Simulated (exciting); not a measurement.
# The Sr L₃ absorption edge of SrAs₂O₆: the core exciton

SrAs₂O₆, trigonal, space group P3̄1m (No. 162), with a = 4.879 Å and c = 5.451 Å. The absorbing Sr atom has six O at 2.52 Å as nearest neighbours. The all-electron program exciting solved the Bethe–Salpeter equation for the Sr L₃ edge on LDA bands, with 43 empty bands on 3 × 3 × 3 k-points and a Lorentzian half width of 0.69 eV. The curves differ in how much of the interaction between the excited electron and the core hole they keep.

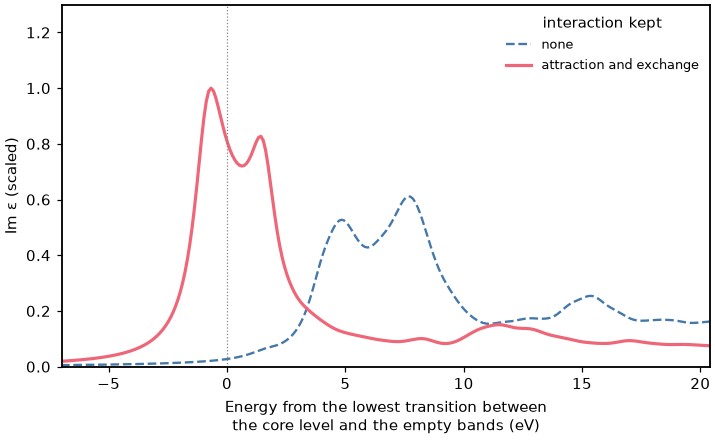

In the range drawn the curve without any interaction is highest at 7.7 eV, the one with the full interaction at −0.7 eV. Of the absorption drawn, the part below 3 eV rises from 5 to 65 %: the attraction between the electron and the hole moves weight down. The maximum at −0.7 eV lies under the onset: there the electron is bound to the core hole. On 27 k-points such energies aren't converged. Leaving out the exchange part of the interaction changes the curve by at most 1 % of its height. With 27 k-points the small features at higher energy aren't all real. The structure is taken as given: this run doesn't tell whether it is the form that the compound takes at room conditions.

Unless a measurement is named, the values are calculated.

Wall times in the study that this comes from, which may hold more runs than are used here (exciting, LDA, LAPW, SrAs2O6, 9 atoms, k-mesh 3×3×3), on shared hosts:

| run | empty bands | hardware | runs | wall time |
| --- | --- | --- | --- | --- |
| SCF | – | 2 MPI ranks of Arm Neoverse V2 | 2 | 4.2 min each |
| core-level BSE | 43 | 2 MPI ranks of Arm Neoverse V2 | 1 | 34 min |
| independent-particle core spectrum, from stored matrix elements | 43 | 2 threads of Arm Neoverse V2 | 1 | 3 s |
| core-level BSE without exchange, from stored matrix elements | 43 | 2 threads of Arm Neoverse V2 | 1 | 82 s |

Each time is that of one step. Some steps read the files of earlier runs, which need not all be listed here.
